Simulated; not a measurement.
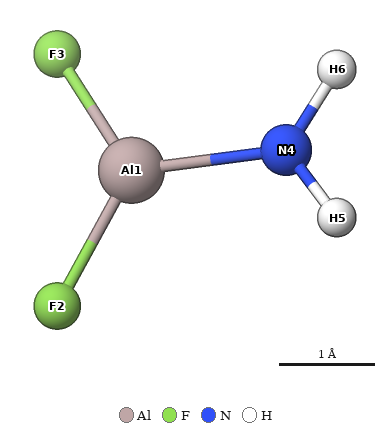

Figure 1. The structure as given in the input (ball-and-stick view, seen at a tilt; atoms are numbered from 1 in the order of the input). Sticks mark near contacts. Bond lengths as drawn: Al–F 1.64 Å, Al–N 1.75 Å and H–N 1.01 Å.

# AlNH$_{2}$F$_{2}$: single-point calculation

- system: AlNH$_{2}$F$_{2}$
- method: RKS wB97M-V/def2-TZVPP

The geometry comes from this level: PBE0-D4/def2-TZVP.

### The program's output
```
Functional definition: wB97M-V
  name "wB97M-V"
  cite "Mardirossian & Head-Gordon, J. Chem. Phys. 144, 214110 (2016) doi:10.1063/1.4952647"
  cite "Becke, J. Chem. Phys. 107, 8554 (1997) doi:10.1063/1.475007"
  cite "Vydrov & Van Voorhis, J. Chem. Phys. 133, 244103 (2010) doi:10.1063/1.3521275"
  # Of w^i u^j: cxij and so on, Table III.
  parameter omega = 0.3/bohr
  parameter cx = 0.15
  parameter cx01 = 1.007
  parameter cx10 = 0.259
  parameter css00 = 0.443
  parameter css04 = -1.437
  parameter css10 = -4.535
  parameter css20 = -3.390
  parameter css43 = 4.278
  parameter cos00 = 1.000
  parameter cos10 = 1.358
  parameter cos20 = 2.924
  parameter cos21 = -8.812
  parameter cos60 = -1.390
  parameter cos61 = 9.142
  parameter b = 6.0
  parameter c = 0.01
  gx(w, u) = 1 - cx + cx01*u + cx10*w
  gss(w, u) = css00 + css04*u^4 + css10*w + css20*w^2 + css43*w^4*u^3
  gos(w, u) = cos00 + cos10*w + (cos20 + cos21*u)*w^2 + (cos60 + cos61*u)*w^6
  exchange = spin_sum(e_x_unif_sr(omega)*gx(b97_w, b97_u_x)) + cx*exact_x_sr(omega) + exact_x_lr(omega)
  correlation = spin_sum(e_c_pw_mod_same_spin*gss(b97_w, b97_u_same))
      + integral(e_c_pw_mod_opposite_spin*gos(b97_w_opposite, b97_u_opposite)) + vv10(b, c)
857 factors; their error is unknown
189 factors; integrals over basis functions are off by at most 8.0e-6 eV
mean field evaluation 1: about -13552.5481 eV, gradient 6.7e1 eV
mean field evaluation 2: about -13552.0776 eV, gradient 7.2e1 eV
mean field evaluation 4: about -13559.8317 eV, gradient 1.9e0 eV
mean field evaluation 8: about -13559.8600 eV, gradient 2.7e-2 eV
mean field -13559.86003072 eV, -498.3156649258 hartree, gradient 4.0e-5 eV, S^2 0.000000; 0 other end points of the search recorded, 0 dependent functions left out
reference -13559.86007755 eV, -498.3156666466 hartree; 20, 20 occupied and 143, 143 virtual orbitals, 857 factors
Total energy: -13559.86007755 eV, -498.3156666466 hartree
```

This output came from the following input.

### Input
```yaml
crystal:
  periodic: [false, false, false]
  atoms:
    - {symbol: Al, position_ang: [-1.030625, -0.234325, -0.770278]}
    - {symbol: F, position_ang: [-0.187177, -0.936484, -1.989037]}
    - {symbol: F, position_ang: [-1.694795, -1.194815, 0.381313]}
    - {symbol: N, position_ang: [-1.216810, 1.499567, -0.700127]}
    - {symbol: H, position_ang: [-0.835682, 2.140900, -1.374958]}
    - {symbol: H, position_ang: [-1.721291, 1.990050, 0.018823]}
basis:
  gaussian: {orbitals: def2-TZVPP}
hamiltonian: {xc: {name: wB97M-V}}
```

Launch command:
```bash
dft run in.yaml --threads 8 --pin off --events-out ev --progress --plain --max-ram 19148MiB
```

### Summary

| quantity | value |
| --- | --- |
| outcome | converged |
| total energy | −13559.8601 eV |
| SCF solution under orbital rotations | stable |
| hardware | 8 threads of Intel Xeon, 31 GiB of memory available, shared host |
| wall time | 0.8 s (CPU time 5 s) |
| peak memory | 0.5 GiB |
